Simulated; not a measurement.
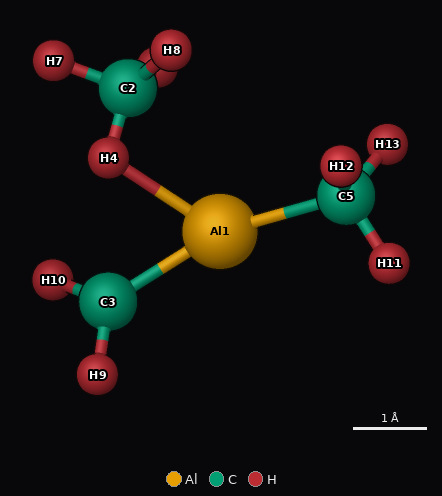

Fig. 1: The starting structure (ball-and-stick view, seen at a tilt; atoms are numbered from 1 in the order of the input). Sticks mark near contacts.

Geometry relaxation, with input and output: C3H9Al (part 1 of 2)

- system: C3H9Al
- method: RKS PBE0-D4/def2-TZVP

The geometry is a transition state displaced along its imaginary mode. The reaction was set up to form C2–H4 and to break Al1–C2 and C3–H4 (atoms counted from 1 in the order of the input); sticks are drawn by distance alone. Figures and captions count atoms from 1; the log counts them from 0 in places.

Input file
```yaml
crystal:
  periodic: [false, false, false]
  atoms:
    - {symbol: Al, position_ang: [-0.621985, -0.139748, -0.434095]}
    - {symbol: C, position_ang: [0.762560, 0.052767, 1.432732]}
    - {symbol: C, position_ang: [-0.625049, -1.936109, -0.223306]}
    - {symbol: H, position_ang: [0.566000, -0.751497, 0.840208]}
    - {symbol: C, position_ang: [-0.329411, 1.488178, -1.467631]}
    - {symbol: H, position_ang: [-0.027879, 0.600664, 1.983471]}
    - {symbol: H, position_ang: [1.310900, -0.527247, 2.172107]}
    - {symbol: H, position_ang: [1.446920, 0.801102, 1.003341]}
    - {symbol: H, position_ang: [-0.769504, -2.680359, -0.985212]}
    - {symbol: H, position_ang: [-0.834988, -2.316755, 0.789059]}
    - {symbol: H, position_ang: [-0.927520, 1.387763, -2.382580]}
    - {symbol: H, position_ang: [0.712875, 1.625332, -1.765625]}
    - {symbol: H, position_ang: [-0.662820, 2.396108, -0.962267]}
basis:
  gaussian: {orbitals: def2-TZVP}
hamiltonian: {xc: pbe0, dispersion: d4}
relax: {f_tol: 0.005, max_steps: 200}
```

Launch command:
```bash
dft run in.yaml --threads 4 --pin off --events-out ev --progress --plain --max-ram 9574MiB
```

What the program printed
```
Functional definition: PBE0
  name "PBE0"
  cite "Adamo & Barone, J. Chem. Phys. 110, 6158 (1999) doi:10.1063/1.478522"
  cite "Perdew, Burke & Ernzerhof, Phys. Rev. Lett. 77, 3865 (1996) doi:10.1103/PhysRevLett.77.3865"
  parent pbe
  parameter a = 0.25
  parameter kappa = 0.804
  parameter beta = 0.06672455060314922
  exchange = (1 - a)*pbe_x(kappa = kappa, mu = beta*pi^2/3) + a*exact_x
  correlation = pbe_c(beta = beta)
1215 factors; their error is unknown
mean field evaluation 1: about -9827.6935 eV, gradient 8.8e1 eV
mean field evaluation 2: about -9804.9156 eV, gradient 1.1e2 eV
mean field evaluation 4: about -9845.9839 eV, gradient 9.6e0 eV
mean field evaluation 8: about -9846.2062 eV, gradient 3.0e-1 eV
mean field evaluation 16: about -9846.2063 eV, gradient 2.1e-4 eV
mean field -9846.20628601 eV, -361.8414070125 hartree, gradient 4.8e-5 eV, S^2 0.000000; 0 other end points of the search recorded, 0 dependent functions left out
the calculation of the forces begins
reference -9846.20632028 eV, -361.8414082719 hartree; 20, 20 occupied and 164, 164 virtual orbitals, 1215 factors
relax step   1: F+E_penalty+E_count = -9846.38881536 eV  Δ(F+E_penalty+E_count) = +0.000e0 eV  max|allowed force component| = 4.074e0 eV/Å  Δτ_max = 0.0000 Å  (29 SCF iters, accepted)
these checks for a lower state are left out or cut short: starts, cluster_reference, orbital_swaps, neighbouring_geometries, increment
1215 factors; their error is unknown
mean field -9846.60366301 eV, -361.8560103480 hartree, gradient 2.4e-5 eV, S^2 0.000000; 0 other end points of the search recorded, 0 dependent functions left out
[... from here on the field's lines of each further geometry are left out, up to the last ...]
relax step   2: F+E_penalty+E_count = -9846.78372000 eV  Δ(F+E_penalty+E_count) = -3.949e-1 eV  max|allowed force component| = 1.182e0 eV/Å  Δτ_max = 0.1949 Å  (30 SCF iters, accepted)
relax step   3: F+E_penalty+E_count = -9846.95114875 eV  Δ(F+E_penalty+E_count) = -1.674e-1 eV  max|allowed force component| = 6.142e-1 eV/Å  Δτ_max = 0.2000 Å  (32 SCF iters, accepted)
relax step   4: F+E_penalty+E_count = -9847.07991828 eV  Δ(F+E_penalty+E_count) = -1.288e-1 eV  max|allowed force component| = 2.513e-1 eV/Å  Δτ_max = 0.2000 Å  (30 SCF iters, accepted)
relax step   5: F+E_penalty+E_count = -9847.08713584 eV  Δ(F+E_penalty+E_count) = -7.218e-3 eV  max|allowed force component| = 1.019e0 eV/Å  Δτ_max = 0.2000 Å  (30 SCF iters, accepted)
relax step   6: F+E_penalty+E_count = -9847.09511040 eV  Δ(F+E_penalty+E_count) = -7.975e-3 eV  max|allowed force component| = 3.004e-1 eV/Å  Δτ_max = 0.2000 Å  (31 SCF iters, accepted)
relax step   7: F+E_penalty+E_count = -9847.07300511 eV  Δ(F+E_penalty+E_count) = +2.211e-2 eV  max|allowed force component| = 3.476e-1 eV/Å  Δτ_max = 0.1665 Å  (31 SCF iters, rejected (line search))
relax step   8: F+E_penalty+E_count = -9847.11710051 eV  Δ(F+E_penalty+E_count) = -2.199e-2 eV  max|allowed force component| = 1.757e-1 eV/Å  Δτ_max = 0.0811 Å  (32 SCF iters, accepted)
relax step   9: F+E_penalty+E_count = -9847.12000504 eV  Δ(F+E_penalty+E_count) = -2.905e-3 eV  max|allowed force component| = 1.024e-1 eV/Å  Δτ_max = 0.0654 Å  (32 SCF iters, accepted)
relax step  10: F+E_penalty+E_count = -9847.12205173 eV  Δ(F+E_penalty+E_count) = -2.047e-3 eV  max|allowed force component| = 4.045e-2 eV/Å  Δτ_max = 0.0592 Å  (32 SCF iters, accepted)
relax step  11: F+E_penalty+E_count = -9847.12214967 eV  Δ(F+E_penalty+E_count) = -9.794e-5 eV  max|allowed force component| = 6.918e-2 eV/Å  Δτ_max = 0.0240 Å  (32 SCF iters, accepted)
relax step  12: F+E_penalty+E_count = -9847.12231660 eV  Δ(F+E_penalty+E_count) = -1.669e-4 eV  max|allowed force component| = 3.652e-2 eV/Å  Δτ_max = 0.0134 Å  (31 SCF iters, accepted)
relax step  13: F+E_penalty+E_count = -9847.12259232 eV  Δ(F+E_penalty+E_count) = -2.757e-4 eV  max|allowed force component| = 1.986e-2 eV/Å  Δτ_max = 0.0227 Å  (31 SCF iters, accepted)
relax step  14: F+E_penalty+E_count = -9847.12260342 eV  Δ(F+E_penalty+E_count) = -1.110e-5 eV  max|allowed force component| = 9.723e-2 eV/Å  Δτ_max = 0.0206 Å  (33 SCF iters, accepted)
relax step  15: F+E_penalty+E_count = -9847.12275487 eV  Δ(F+E_penalty+E_count) = -1.514e-4 eV  max|allowed force component| = 5.736e-2 eV/Å  Δτ_max = 0.0130 Å  (32 SCF iters, accepted)
relax step  16: F+E_penalty+E_count = -9847.12284431 eV  Δ(F+E_penalty+E_count) = -8.945e-5 eV  max|allowed force component| = 6.447e-3 eV/Å  Δτ_max = 0.0072 Å  (33 SCF iters, accepted)
relax step  17: F+E_penalty+E_count = -9847.12286566 eV  Δ(F+E_penalty+E_count) = -2.135e-5 eV  max|allowed force component| = 7.702e-3 eV/Å  Δτ_max = 0.0068 Å  (34 SCF iters, accepted)
relax step  18: F+E_penalty+E_count = -9847.12287972 eV  Δ(F+E_penalty+E_count) = -1.406e-5 eV  max|allowed force component| = 7.801e-3 eV/Å  Δτ_max = 0.0061 Å  (32 SCF iters, accepted)
relax step  19: F+E_penalty+E_count = -9847.12288777 eV  Δ(F+E_penalty+E_count) = -8.047e-6 eV  max|allowed force component| = 7.862e-3 eV/Å  Δτ_max = 0.0079 Å  (32 SCF iters, accepted)
relax step  20: F+E_penalty+E_count = -9847.12278505 eV  Δ(F+E_penalty+E_count) = +1.027e-4 eV  max|allowed force component| = 2.150e-2 eV/Å  Δτ_max = 0.0407 Å  (32 SCF iters, rejected (line search))
relax step  21: F+E_penalty+E_count = -9847.12290793 eV  Δ(F+E_penalty+E_count) = -2.016e-5 eV  max|allowed force component| = 2.346e-3 eV/Å  Δτ_max = 0.0131 Å  (33 SCF iters, accepted)
relax step  22: F+E_penalty+E_count = -9847.12291814 eV  Δ(F+E_penalty+E_count) = -1.021e-5 eV  max|allowed force component| = 4.160e-3 eV/Å  Δτ_max = 0.0156 Å  (32 SCF iters, accepted)
relax step  23: F+E_penalty+E_count = -9847.12291335 eV  Δ(F+E_penalty+E_count) = +4.793e-6 eV  max|allowed force component| = 1.831e-2 eV/Å  Δτ_max = 0.0238 Å  (32 SCF iters, rejected (line search))
relax step  24: F+E_penalty+E_count = -9847.12293128 eV  Δ(F+E_penalty+E_count) = -1.314e-5 eV  max|allowed force component| = 6.292e-3 eV/Å  Δτ_max = 0.0116 Å  (32 SCF iters, accepted)
relax step  25: F+E_penalty+E_count = -9847.12294593 eV  Δ(F+E_penalty+E_count) = -1.465e-5 eV  max|allowed force component| = 7.224e-3 eV/Å  Δτ_max = 0.0269 Å  (32 SCF iters, accepted)
relax step  26: F+E_penalty+E_count = -9847.12295018 eV  Δ(F+E_penalty+E_count) = -4.248e-6 eV  max|allowed force component| = 8.377e-3 eV/Å  Δτ_max = 0.0129 Å  (32 SCF iters, accepted)
relax step  27: F+E_penalty+E_count = -9847.12288160 eV  Δ(F+E_penalty+E_count) = +6.858e-5 eV  max|allowed force component| = 2.069e-2 eV/Å  Δτ_max = 0.0310 Å  (32 SCF iters, rejected (line search))
the calculation of the forces begins
reference -9846.92732798 eV, -361.8679048160 hartree; 20, 20 occupied and 164, 164 virtual orbitals, 1215 factors
relax step  28: F+E_penalty+E_count = -9847.12295416 eV  Δ(F+E_penalty+E_count) = -3.983e-6 eV  max|allowed force component| = 2.121e-3 eV/Å  Δτ_max = 0.0039 Å  (33 SCF iters, accepted)
1215 factors; their error is unknown
mean field evaluation 224: about -9846.9273 eV, gradient 2.6e-3 eV
```

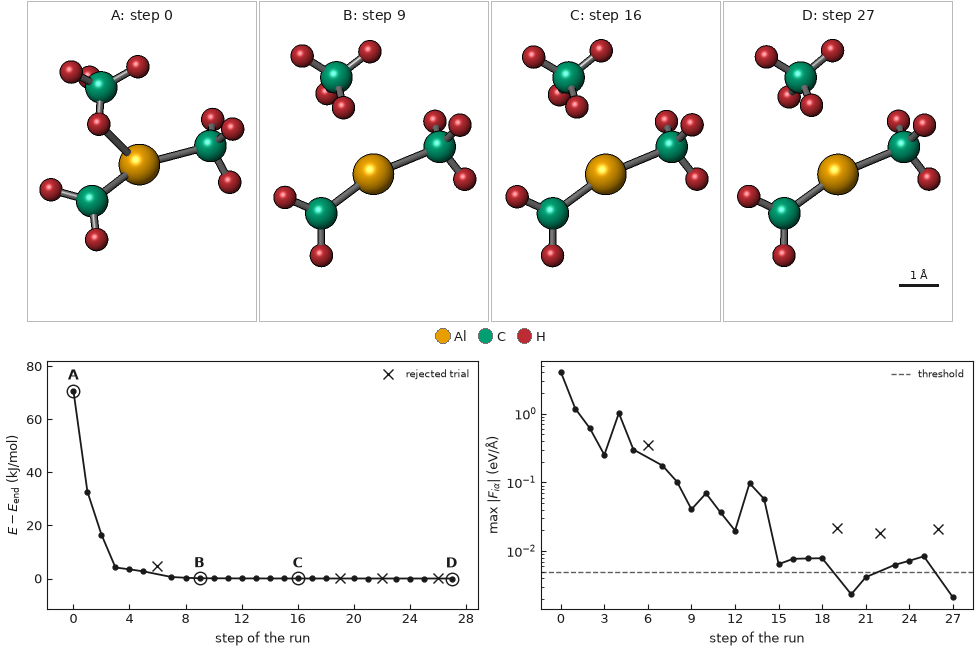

Fig. 2: Frames of the relaxation (ball-and-stick view, seen at a tilt) above the curves, on which the letters mark them (the first geometry is step 0 here and step 1 in the log).

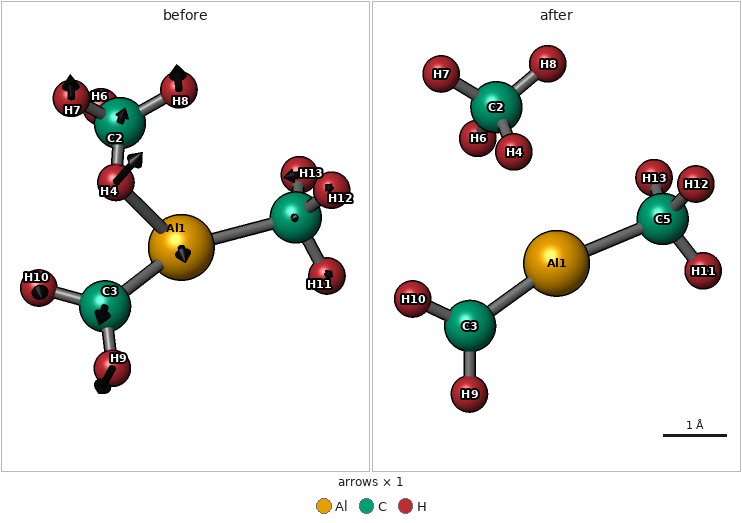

Fig. 3: Before (left) and after (right) the relaxation, at one scale (ball-and-stick view, seen at a tilt). The black arrows give the displacements, at true length. Over 27 geometry steps the energy falls by 70.8 kJ/mol. Largest force component: 4.1 eV/Å at the start, 0.0021 eV/Å at the end. The line search rejected the trial steps at points 6, 19, 22, 26 (counted from 0) and went back. H9 moves most after the best rigid fit: 0.81 Å. By element the largest moves are H 0.81 Å, C 0.38 Å, Al 0.34 Å. Among the contacts that change: Al1–H4 1.846 → 2.342 Å, C2–H4 1.018 → 1.099 Å, Al1–C3 1.809 → 1.786 Å, C2–H8 1.101 → 1.087 Å. Among the angles that change: C3–Al1–C5 153.0° → 167.4°, H4–C2–H7 94.1° → 106.3°, H4–C2–H6 122.8° → 112.7°. (Atoms are counted from 1 in the order of the input.)

```
mean field -9846.92729249 eV, -361.8679035121 hartree, gradient 3.2e-5 eV, S^2 0.000000; 1 other end points of the search recorded, 0 dependent functions left out
the calculation of the forces begins
reference -9846.92732798 eV, -361.8679048160 hartree; 20, 20 occupied and 164, 164 virtual orbitals, 1215 factors
Total energy: -9847.12298965 eV, -361.8750952498 hartree
Atom 0 at    -0.553805    -0.371471    -0.677682 Å, force     0.000600    -0.000702    -0.000801 eV/Å
Atom 1 at     0.955242     0.222733     1.516190 Å, force     0.001355    -0.001773    -0.000308 eV/Å
Atom 2 at    -0.969969    -2.070102    -0.316580 Å, force    -0.000027    -0.000317    -0.000023 eV/Å
Atom 3 at     1.305990    -0.473655     0.742242 Å, force     0.000557     0.000433     0.000282 eV/Å
Atom 4 at    -0.290062     1.395158    -1.445107 Å, force    -0.000794     0.001013    -0.000507 eV/Å
Atom 5 at    -0.139275     0.271401     1.576722 Å, force    -0.002121     0.000381     0.000980 eV/Å
Atom 6 at     1.300730    -0.177925     2.468402 Å, force    -0.000283    -0.000538     0.000085 eV/Å
Atom 7 at     1.365340     1.214859     1.342749 Å, force     0.000491     0.001479    -0.000789 eV/Å
Atom 8 at    -1.585645    -2.681579    -0.969534 Å, force     0.000263     0.000405     0.000385 eV/Å
Atom 9 at    -0.655957    -2.570187     0.594813 Å, force    -0.000361     0.000174     0.000002 eV/Å
Atom 10 at    -0.807759     1.455673    -2.406821 Å, force     0.000278    -0.000228     0.000319 eV/Å
Atom 11 at     0.767189     1.604233    -1.623521 Å, force    -0.000028    -0.000430     0.000158 eV/Å
Atom 12 at    -0.691919     2.181061    -0.801673 Å, force     0.000070     0.000103     0.000217 eV/Å
Dipole moment:     0.324237     0.697099     0.114123 e Å
```

Trajectory as extended XYZ (Å, eV, eV/Å), 28 frames, from step=1 to step=28
```
13
Properties=species:S:1:pos:R:3:forces:R:3 step=1 energy=-9846.38882
Al   -0.6220   -0.1397   -0.4341   -0.2457  -0.1529  -0.5338
C     0.7626    0.0528    1.4327    1.2220   4.0744   3.1532
C    -0.6250   -1.9361   -0.2233   -0.1171  -0.1458   0.1236
H     0.5660   -0.7515    0.8402   -0.8454  -2.7805  -2.2671
C    -0.3294    1.4882   -1.4676   -0.0393  -0.0412  -0.0508
H    -0.0279    0.6007    1.9835    0.1539  -0.5209  -0.3734
H     1.3109   -0.5272    2.1721    0.2004   0.2133   0.3749
H     1.4469    0.8011    1.0033   -0.1530  -0.4083   0.0224
H    -0.7695   -2.6804   -0.9852   -0.4856  -0.2862  -0.2805
H    -0.8350   -2.3168    0.7891    0.2440   0.0171  -0.3010
H    -0.9275    1.3878   -2.3826    0.0599   0.0367   0.0619
H     0.7129    1.6253   -1.7656    0.0145  -0.0170   0.0283
H    -0.6628    2.3961   -0.9623   -0.0086   0.0114   0.0424
13
Properties=species:S:1:pos:R:3:forces:R:3 step=2 energy=-9846.78372
Al   -0.6077   -0.1794   -0.4695   -0.1972  -0.1731  -0.4549
C     0.7910    0.1063    1.4868    0.5239   1.1364   1.1818
C    -0.6514   -1.9814   -0.2889   -0.1751  -0.1923   0.0461
H     0.5905   -0.7514    0.8533   -0.1654  -0.6779  -0.5800
C    -0.3256    1.4741   -1.4684   -0.0282  -0.0033   0.0308
H    -0.0377    0.6208    1.9888    0.0177  -0.2554  -0.2160
H     1.3426   -0.4427    2.2538    0.0610   0.2215   0.1691
H     1.4607    0.8400    1.0334   -0.0451  -0.1410  -0.0304
H    -0.9534   -2.7137   -1.0405   -0.1734   0.1565   0.1745
H    -0.7452   -2.3586    0.7432    0.1330  -0.0236  -0.3935
H    -0.9194    1.3934   -2.3862    0.0365   0.0167   0.0177
H     0.7177    1.6195   -1.7590    0.0107  -0.0225   0.0192
H    -0.6619    2.3733   -0.9467    0.0017  -0.0421   0.0357
13
Properties=species:S:1:pos:R:3:forces:R:3 step=3 energy=-9846.95115
Al   -0.6194   -0.2187   -0.5381   -0.0437  -0.0606  -0.1892
C     0.8265    0.1149    1.4892    0.4459   0.1394   0.6142
C    -0.7077   -1.9956   -0.3100   -0.2313  -0.5081  -0.0184
H     0.7852   -0.7968    0.8568   -0.1737   0.2297  -0.1132
C    -0.3178    1.4631   -1.4591    0.0005   0.0942  -0.0320
H    -0.1249    0.5285    1.8567    0.1609  -0.2663  -0.1689
H     1.3652   -0.2980    2.3539   -0.1652   0.2982  -0.0294
H     1.4337    0.9041    1.0430   -0.0222  -0.0851   0.0047
H    -1.1406   -2.7097   -1.0162   -0.0326   0.1744   0.1878
H    -0.6818   -2.3771    0.7195    0.0513  -0.0091  -0.2985
H    -0.8829    1.4360   -2.3976    0.0226   0.0302   0.0323
H     0.7343    1.6232   -1.7095   -0.0166  -0.0205   0.0258
H    -0.6696    2.3263   -0.8884    0.0042  -0.0165  -0.0151
13
Properties=species:S:1:pos:R:3:forces:R:3 step=4 energy=-9847.07992
Al   -0.6106   -0.2770   -0.5866   -0.1077  -0.2513  -0.2020
C     0.8908    0.1544    1.5053    0.0789   0.1292   0.2264
C    -0.8029   -2.0532   -0.3374   -0.0427   0.0790   0.0231
H     0.9683   -0.7258    0.8462    0.0409   0.0244  -0.0146
C    -0.3132    1.4523   -1.4491   -0.0128  -0.0914   0.0555
H    -0.1477    0.4558    1.7086    0.1623  -0.0479  -0.0202
H     1.3255   -0.1728    2.4536   -0.1112   0.0503  -0.0525
H     1.4647    0.9929    1.1127   -0.0373  -0.0244   0.0019
H    -1.3390   -2.7300   -1.0009   -0.0106   0.1310   0.0254
H    -0.6435   -2.4762    0.6561    0.0300   0.0248  -0.1050
H    -0.8580    1.4757   -2.3988    0.0019  -0.0154   0.0431
H     0.7434    1.6220   -1.6711   -0.0080  -0.0028   0.0303
H    -0.6777    2.2820   -0.8385    0.0162  -0.0056  -0.0113
13
Properties=species:S:1:pos:R:3:forces:R:3 step=5 energy=-9847.08714
Al   -0.6783   -0.3625   -0.6564    0.3960   1.0191  -0.0371
C     0.9305    0.2090    1.5001   -0.0156  -0.0260  -0.0173
C    -0.8807   -2.0851   -0.3422   -0.1361  -0.6916   0.0625
H     1.1438   -0.6354    0.8303   -0.0245   0.0469  -0.0075
C    -0.3046    1.4151   -1.4069   -0.1614  -0.1416  -0.0479
H    -0.1417    0.4375    1.5573    0.0579  -0.0290   0.0293
H     1.2431   -0.1029    2.4965   -0.0027   0.0503  -0.0020
H     1.4758    1.0922    1.1748    0.0321  -0.0051   0.0535
H    -1.5319   -2.6901   -0.9661    0.0075  -0.1178   0.0323
H    -0.5356   -2.5826    0.5637   -0.1023   0.0705  -0.0975
H    -0.8174    1.4785   -2.3727    0.0424   0.0708  -0.0132
H     0.7609    1.5828   -1.5865   -0.0175  -0.1431  -0.0021
H    -0.6638    2.2438   -0.7918   -0.0757  -0.1034   0.0471
13
Properties=species:S:1:pos:R:3:forces:R:3 step=6 energy=-9847.09511
Al   -0.5173   -0.3799   -0.5847   -0.1611  -0.0552  -0.2662
C     0.9822    0.2576    1.5536    0.1192   0.3004   0.1941
C    -0.9859   -2.0941   -0.3840    0.2017   0.2757   0.1654
H     1.2923   -0.5234    0.8518   -0.0176  -0.1224  -0.1439
C    -0.3074    1.3543   -1.4325    0.1078   0.1840   0.1136
H    -0.1047    0.3632    1.6549   -0.0234  -0.0559  -0.0539
H     1.3524   -0.0580    2.5315   -0.0397   0.0146  -0.0730
H     1.4240    1.2172    1.2726   -0.0684  -0.1729   0.0306
H    -1.6188   -2.5907   -1.1116   -0.0104  -0.1125   0.0505
H    -0.7032   -2.6654    0.4925   -0.0911  -0.1697  -0.0266
H    -0.8312    1.3714   -2.3921   -0.0290  -0.0943   0.0042
H     0.7421    1.5884   -1.6306   -0.0137   0.0058   0.0132
H    -0.7243    2.1595   -0.8214    0.0257   0.0025  -0.0079
13
Properties=species:S:1:pos:R:3:forces:R:3 step=7 energy=-9847.07301 accepted=F
Al   -0.5223   -0.4004   -0.6936   -0.1956  -0.1660   0.1975
C     0.9676    0.2455    1.5277    0.0091   0.0361  -0.0278
C    -0.8555   -2.1394   -0.4020   -0.3476   0.1620   0.1066
H     1.2805   -0.5169    0.8023    0.0106  -0.0507  -0.0072
C    -0.2989    1.3749   -1.4199    0.1902   0.1581  -0.2279
H    -0.1221    0.3448    1.5868    0.0016   0.0011   0.0085
H     1.3107   -0.0975    2.5028    0.0001  -0.0098   0.0010
H     1.4184    1.2033    1.2760   -0.0104   0.0018   0.0217
H    -1.5965   -2.6470   -1.0188    0.1605  -0.0580  -0.1035
H    -0.7926   -2.5692    0.5948    0.2132  -0.0453  -0.0249
H    -0.8354    1.4392   -2.3725    0.0079   0.0050   0.0186
H     0.7493    1.6142   -1.6197   -0.0186   0.0160  -0.0027
H    -0.7030    2.1486   -0.7635   -0.0209  -0.0503   0.0400
13
Properties=species:S:1:pos:R:3:forces:R:3 step=8 energy=-9847.11710
Al   -0.5651   -0.3733   -0.6358   -0.0290  -0.0831  -0.0302
C     0.9796    0.2458    1.5425   -0.0080   0.0084  -0.0004
C    -0.9605   -2.0981   -0.3678    0.0265   0.1757  -0.0293
H     1.2786   -0.5330    0.8263   -0.0282   0.0098   0.0105
C    -0.3035    1.3798   -1.4300    0.0417   0.0435   0.0070
H    -0.1106    0.3515    1.6258    0.0405  -0.0164  -0.0125
H     1.3384   -0.0785    2.5197   -0.0203  -0.0051  -0.0279
H     1.4274    1.1994    1.2693   -0.0139  -0.0174   0.0045
H    -1.5730   -2.6485   -1.0781    0.0200  -0.0325   0.0662
H    -0.7215   -2.6293    0.5463   -0.0027  -0.0720   0.0072
H    -0.8236    1.4058   -2.3923   -0.0057   0.0092  -0.0040
H     0.7502    1.6015   -1.6177   -0.0188  -0.0202   0.0128
H    -0.7163    2.1773   -0.8082   -0.0021  -0.0001  -0.0040
```

Time and hardware: a run of the PBE0-D4/def2-TZVP calculation behind this (13 atoms in its input) took 60 s (wall time) on 4 threads of Arm Neoverse V2. The host was shared with other jobs. The program was a development build.
